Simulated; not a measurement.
# How BaTiO₃ refracts light

BaTiO₃ (space group P4mm, No. 99); a = 4.000 Å and c = 4.018 Å. The run used PBE, for independent particles, on a mesh of 8 × 8 × 8 k-points, with Gaussian lines of 0.25 eV full width. The curves follow from the dielectric function for the field across the optic axis.

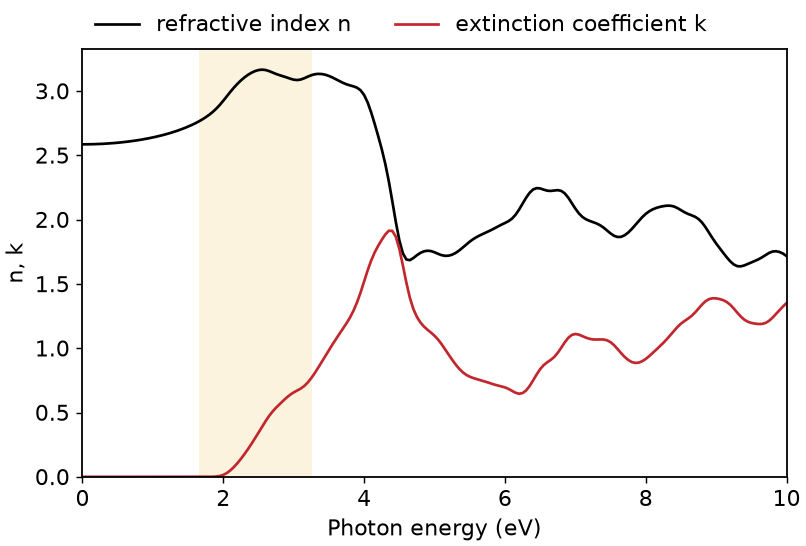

Far below the gap n is 2.59, and at 1 eV it has grown to 2.64. The smallest vertical gap on the mesh is 2.09 eV. n is largest at 2.5 eV, with 3.17. k, which sets how fast the wave dies away, is largest at 4.3 eV (1.91). Visible light is shaded.

Small bumps, above all near the onset, can be left over from the k-mesh. Excitons are missing, so measured absorption is stronger near its onset. Local fields are left out too. The smallest gap of all, 1.84 eV on the mesh, is indirect; the weak absorption that sets in there needs phonons and is missing here. PBE as a rule gives too small gaps, so direct absorption probably starts at a higher energy in the real crystal.

Values given without a source come from calculations.

Measured cost: 42 s on 4 threads of Arm Neoverse V2, shared host (SCF and optical response, PBE, BaTiO3, 5 atoms, k-mesh 6×6×6, cutoff 420 eV, dense mesh 8×8×8).
